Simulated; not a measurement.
## Molecular dynamics of SiSbH$_{4}$F (part 1 of 2)

The run: molecular dynamics of SiSbH$_{4}$F, SMILES F[SiH2][SbH2]. Method and program: RKS r2SCAN/def2-SVP.

The geometry comes from this level: PBE0-D4/def2-TZVP. Figures and captions count atoms from 1; the log counts them from 0 in places.

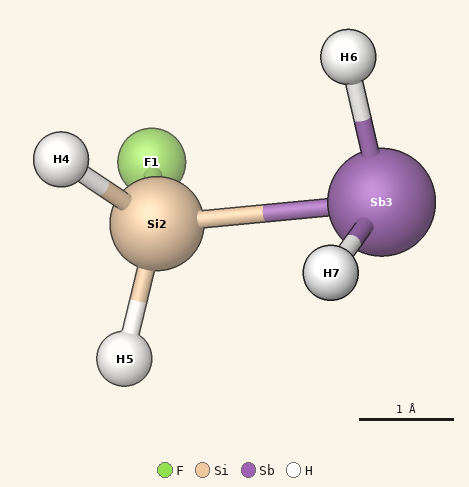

The starting structure (ball-and-stick view, seen at a tilt; atoms are numbered from 1 in the order of the input). Sticks mark near contacts. Bond lengths as drawn: F–Si 1.61 Å, H–Sb 1.71 Å, H–Si 1.48 to 1.49 Å and Sb–Si 2.57 Å.

### Key numbers

| quantity | value |
| --- | --- |
| outcome | finished |
| mean temperature over the second half | 382 K |
| trajectory | 50 steps, 50 fs |
| ensemble | nve |
| temperature in the input | 700 K |
| time step | 1 fs |
| potential energy (last step) | −17194.0228 eV |
| SCF solution under orbital rotations (last step) | stable |
| largest force (length of the vector) (last step) | 1.215 eV/Å |
| dipole moment (last step) | 1.19 D |
| hardware | 2 threads of Arm Neoverse V1, 23 GiB of memory available, shared host |
| wall time | 1.8 min (CPU time 3.5 min) |
| peak memory | 0.17 GiB |

### Notes

So short a trajectory is not equilibrated.

### Input
```yaml
crystal:
  periodic: [false, false, false]
  atoms:
    - {symbol: F, position_ang: [-2.129371, 0.590333, -0.111032]}
    - {symbol: Si, position_ang: [-0.742803, -0.101110, -0.534879]}
    - {symbol: Sb, position_ang: [1.167510, 1.012189, 0.776323]}
    - {symbol: H, position_ang: [-0.875350, -1.556077, -0.273883]}
    - {symbol: H, position_ang: [-0.549593, 0.128203, -1.990255]}
    - {symbol: H, position_ang: [0.945271, -0.069417, 2.079236]}
    - {symbol: H, position_ang: [2.245635, -0.072120, 0.008792]}
basis:
  gaussian: {orbitals: def2-SVP}
hamiltonian: {xc: {name: r2SCAN}}
md: {timestep: 1 fs, n_steps: 50, ensemble: nve, temperature: 700, initial_velocities: maxwell_boltzmann, seed: 699}
```

Command:
```bash
dft run in.yaml --threads 2 --pin off --events-out ev --progress --plain --max-ram 4352MiB
```

### The program's output
```
Functional definition: r2SCAN
  name "r2SCAN"
  cite "Furness, Kaplan, Ning, Perdew & Sun, J. Phys. Chem. Lett. 11, 8208 (2020) doi:10.1021/acs.jpclett.0c02405"
  cite "Furness, Kaplan, Ning, Perdew & Sun, J. Phys. Chem. Lett. 11, 9248 (2020) doi:10.1021/acs.jpclett.0c03077"
  parent r2scan
  parameter k0 = 0.174
  parameter k1 = 0.065
  parameter a1 = 4.9479
  exchange = r2scan_x(k0 = k0, k1 = k1, a1 = a1)
  correlation = r2scan_c
892 factors; their error is unknown
mean field evaluation 1: about -17192.8956 eV, gradient 2.9e1 eV
mean field evaluation 2: about -17190.3669 eV, gradient 5.0e1 eV
mean field evaluation 4: about -17194.2895 eV, gradient 1.2e0 eV
mean field evaluation 8: about -17194.2518 eV, gradient 2.9e-2 eV
mean field -17194.25183585 eV, -631.8771002852 hartree, gradient 6.1e-5 eV, S^2 0.000000; 0 other end points of the search recorded, 0 dependent functions left out
the calculation of the forces begins
reference -17194.25184526 eV, -631.8771006310 hartree; 25, 25 occupied and 53, 53 virtual orbitals, 892 factors
md step     0: t =     0.00 fs  T =   700.0 K  F+E_penalty+E_count = -17194.25183585 eV  E_kin = 0.452410 eV  conserved = -17193.79942586 eV  (24 SCF iters)
these checks for a lower state are left out or cut short: starts, cluster_reference, orbital_swaps, neighbouring_geometries, increment
892 factors; their error is unknown
mean field evaluation 16: about -17194.2871 eV, gradient 1.0e-2 eV
mean field -17194.24244316 eV, -631.8767551101 hartree, gradient 6.6e-6 eV, S^2 0.000000; 0 other end points of the search recorded, 0 dependent functions left out
the calculation of the forces begins
reference -17194.24245258 eV, -631.8767554561 hartree; 25, 25 occupied and 53, 53 virtual orbitals, 892 factors
md step     1: t =     1.00 fs  T =   685.7 K  F+E_penalty+E_count = -17194.24244316 eV  E_kin = 0.443171 eV  conserved = -17193.79927265 eV  (28 SCF iters)
[... from here on the SCF iterations and repeated set-up lines of each step are left out, up to the last step ...]
md step     2: t =     2.00 fs  T =   635.7 K  F+E_penalty+E_count = -17194.20944028 eV  E_kin = 0.410847 eV  conserved = -17193.79859292 eV  (27 SCF iters)
md step     3: t =     3.00 fs  T =   565.6 K  F+E_penalty+E_count = -17194.16328087 eV  E_kin = 0.365526 eV  conserved = -17193.79775495 eV  (27 SCF iters)
md step     4: t =     4.00 fs  T =   495.4 K  F+E_penalty+E_count = -17194.11719932 eV  E_kin = 0.320145 eV  conserved = -17193.79705434 eV  (28 SCF iters)
md step     5: t =     5.00 fs  T =   442.1 K  F+E_penalty+E_count = -17194.08239330 eV  E_kin = 0.285717 eV  conserved = -17193.79667636 eV  (27 SCF iters)
md step     6: t =     6.00 fs  T =   415.0 K  F+E_penalty+E_count = -17194.06492307 eV  E_kin = 0.268219 eV  conserved = -17193.79670437 eV  (28 SCF iters)
md step     7: t =     7.00 fs  T =   413.4 K  F+E_penalty+E_count = -17194.06430796 eV  E_kin = 0.267177 eV  conserved = -17193.79713086 eV  (28 SCF iters)
md step     8: t =     8.00 fs  T =   426.8 K  F+E_penalty+E_count = -17194.07371535 eV  E_kin = 0.275869 eV  conserved = -17193.79784631 eV  (28 SCF iters)
md step     9: t =     9.00 fs  T =   438.3 K  F+E_penalty+E_count = -17194.08191144 eV  E_kin = 0.283298 eV  conserved = -17193.79861334 eV  (28 SCF iters)
md step    10: t =    10.00 fs  T =   430.5 K  F+E_penalty+E_count = -17194.07729845 eV  E_kin = 0.278245 eV  conserved = -17193.79905347 eV  (28 SCF iters)
md step    11: t =    11.00 fs  T =   394.8 K  F+E_penalty+E_count = -17194.05390111 eV  E_kin = 0.255135 eV  conserved = -17193.79876604 eV  (28 SCF iters)
md step    12: t =    12.00 fs  T =   339.7 K  F+E_penalty+E_count = -17194.01719127 eV  E_kin = 0.219526 eV  conserved = -17193.79766540 eV  (27 SCF iters)
md step    13: t =    13.00 fs  T =   291.3 K  F+E_penalty+E_count = -17193.98460231 eV  E_kin = 0.188238 eV  conserved = -17193.79636471 eV  (28 SCF iters)
md step    14: t =    14.00 fs  T =   278.3 K  F+E_penalty+E_count = -17193.97580854 eV  E_kin = 0.179881 eV  conserved = -17193.79592733 eV  (28 SCF iters)
md step    15: t =    15.00 fs  T =   310.1 K  F+E_penalty+E_count = -17193.99723689 eV  E_kin = 0.200442 eV  conserved = -17193.79679526 eV  (28 SCF iters)
md step    16: t =    16.00 fs  T =   367.8 K  F+E_penalty+E_count = -17194.03589147 eV  E_kin = 0.237677 eV  conserved = -17193.79821436 eV  (28 SCF iters)
md step    17: t =    17.00 fs  T =   419.3 K  F+E_penalty+E_count = -17194.07010626 eV  E_kin = 0.271004 eV  conserved = -17193.79910214 eV  (26 SCF iters)
md step    18: t =    18.00 fs  T =   443.1 K  F+E_penalty+E_count = -17194.08546741 eV  E_kin = 0.286401 eV  conserved = -17193.79906628 eV  (28 SCF iters)
md step    19: t =    19.00 fs  T =   437.8 K  F+E_penalty+E_count = -17194.08136501 eV  E_kin = 0.282947 eV  conserved = -17193.79841757 eV  (28 SCF iters)
md step    20: t =    20.00 fs  T =   416.8 K  F+E_penalty+E_count = -17194.06701745 eV  E_kin = 0.269369 eV  conserved = -17193.79764884 eV  (28 SCF iters)
md step    21: t =    21.00 fs  T =   397.6 K  F+E_penalty+E_count = -17194.05407590 eV  E_kin = 0.256973 eV  conserved = -17193.79710279 eV  (28 SCF iters)
md step    22: t =    22.00 fs  T =   393.3 K  F+E_penalty+E_count = -17194.05109925 eV  E_kin = 0.254188 eV  conserved = -17193.79691090 eV  (28 SCF iters)
md step    23: t =    23.00 fs  T =   408.7 K  F+E_penalty+E_count = -17194.06119714 eV  E_kin = 0.264141 eV  conserved = -17193.79705616 eV  (28 SCF iters)
md step    24: t =    24.00 fs  T =   440.4 K  F+E_penalty+E_count = -17194.08210695 eV  E_kin = 0.284660 eV  conserved = -17193.79744689 eV  (28 SCF iters)
md step    25: t =    25.00 fs  T =   479.1 K  F+E_penalty+E_count = -17194.10761090 eV  E_kin = 0.309643 eV  conserved = -17193.79796800 eV  (28 SCF iters)
md step    26: t =    26.00 fs  T =   512.1 K  F+E_penalty+E_count = -17194.12945695 eV  E_kin = 0.330960 eV  conserved = -17193.79849692 eV  (28 SCF iters)
md step    27: t =    27.00 fs  T =   527.0 K  F+E_penalty+E_count = -17194.13948963 eV  E_kin = 0.340621 eV  conserved = -17193.79886822 eV  (28 SCF iters)
md step    28: t =    28.00 fs  T =   516.1 K  F+E_penalty+E_count = -17194.13240977 eV  E_kin = 0.333572 eV  conserved = -17193.79883746 eV  (28 SCF iters)
md step    29: t =    29.00 fs  T =   481.5 K  F+E_penalty+E_count = -17194.10941658 eV  E_kin = 0.311198 eV  conserved = -17193.79821830 eV  (28 SCF iters)
md step    30: t =    30.00 fs  T =   438.2 K  F+E_penalty+E_count = -17194.08043966 eV  E_kin = 0.283190 eV  conserved = -17193.79724989 eV  (28 SCF iters)
md step    31: t =    31.00 fs  T =   407.5 K  F+E_penalty+E_count = -17194.06004149 eV  E_kin = 0.263370 eV  conserved = -17193.79667173 eV  (28 SCF iters)
md step    32: t =    32.00 fs  T =   401.8 K  F+E_penalty+E_count = -17194.05669101 eV  E_kin = 0.259673 eV  conserved = -17193.79701829 eV  (28 SCF iters)
md step    33: t =    33.00 fs  T =   413.8 K  F+E_penalty+E_count = -17194.06535100 eV  E_kin = 0.267414 eV  conserved = -17193.79793729 eV  (28 SCF iters)
md step    34: t =    34.00 fs  T =   423.6 K  F+E_penalty+E_count = -17194.07241309 eV  E_kin = 0.273797 eV  conserved = -17193.79861651 eV  (28 SCF iters)
md step    35: t =    35.00 fs  T =   415.6 K  F+E_penalty+E_count = -17194.06726985 eV  E_kin = 0.268611 eV  conserved = -17193.79865836 eV  (28 SCF iters)
md step    36: t =    36.00 fs  T =   387.3 K  F+E_penalty+E_count = -17194.04854241 eV  E_kin = 0.250307 eV  conserved = -17193.79823566 eV  (26 SCF iters)
md step    37: t =    37.00 fs  T =   347.2 K  F+E_penalty+E_count = -17194.02208730 eV  E_kin = 0.224387 eV  conserved = -17193.79769998 eV  (29 SCF iters)
md step    38: t =    38.00 fs  T =   307.4 K  F+E_penalty+E_count = -17193.99592221 eV  E_kin = 0.198645 eV  conserved = -17193.79727714 eV  (29 SCF iters)
md step    39: t =    39.00 fs  T =   277.9 K  F+E_penalty+E_count = -17193.97665798 eV  E_kin = 0.179636 eV  conserved = -17193.79702207 eV  (28 SCF iters)
md step    40: t =    40.00 fs  T =   265.3 K  F+E_penalty+E_count = -17193.96839816 eV  E_kin = 0.171484 eV  conserved = -17193.79691423 eV  (28 SCF iters)
md step    41: t =    41.00 fs  T =   272.1 K  F+E_penalty+E_count = -17193.97283812 eV  E_kin = 0.175874 eV  conserved = -17193.79696401 eV  (28 SCF iters)
md step    42: t =    42.00 fs  T =   296.7 K  F+E_penalty+E_count = -17193.98901480 eV  E_kin = 0.191768 eV  conserved = -17193.79724647 eV  (28 SCF iters)
md step    43: t =    43.00 fs  T =   331.9 K  F+E_penalty+E_count = -17194.01228407 eV  E_kin = 0.214475 eV  conserved = -17193.79780885 eV  (27 SCF iters)
md step    44: t =    44.00 fs  T =   364.2 K  F+E_penalty+E_count = -17194.03391710 eV  E_kin = 0.235411 eV  conserved = -17193.79850609 eV  (27 SCF iters)
md step    45: t =    45.00 fs  T =   378.6 K  F+E_penalty+E_count = -17194.04362988 eV  E_kin = 0.244693 eV  conserved = -17193.79893646 eV  (29 SCF iters)
md step    46: t =    46.00 fs  T =   366.8 K  F+E_penalty+E_count = -17194.03570922 eV  E_kin = 0.237054 eV  conserved = -17193.79865542 eV  (29 SCF iters)
md step    47: t =    47.00 fs  T =   336.8 K  F+E_penalty+E_count = -17194.01529605 eV  E_kin = 0.217652 eV  conserved = -17193.79764443 eV  (29 SCF iters)
md step    48: t =    48.00 fs  T =   311.7 K  F+E_penalty+E_count = -17193.99803341 eV  E_kin = 0.201434 eV  conserved = -17193.79659896 eV  (29 SCF iters)
md step    49: t =    49.00 fs  T =   314.4 K  F+E_penalty+E_count = -17193.99958939 eV  E_kin = 0.203175 eV  conserved = -17193.79641410 eV  (29 SCF iters)
these checks for a lower state are left out or cut short: starts, cluster_reference, orbital_swaps, neighbouring_geometries, increment
892 factors; their error is unknown
mean field -17194.02279707 eV, -631.8686832650 hartree, gradient 9.6e-6 eV, S^2 0.000000; 0 other end points of the search recorded, 0 dependent functions left out
the calculation of the forces begins
reference -17194.02280634 eV, -631.8686836056 hartree; 25, 25 occupied and 53, 53 virtual orbitals, 892 factors
892 factors; their error is unknown
mean field -17194.02279707 eV, -631.8686832650 hartree, gradient 9.5e-6 eV, S^2 0.000000; 1 other end points of the search recorded, 0 dependent functions left out
the calculation of the forces begins
reference -17194.02280634 eV, -631.8686836056 hartree; 25, 25 occupied and 53, 53 virtual orbitals, 892 factors
md step    50: t =    50.00 fs  T =   349.0 K  F+E_penalty+E_count = -17194.02279707 eV  E_kin = 0.225572 eV  conserved = -17193.79722504 eV  (26 SCF iters)
```
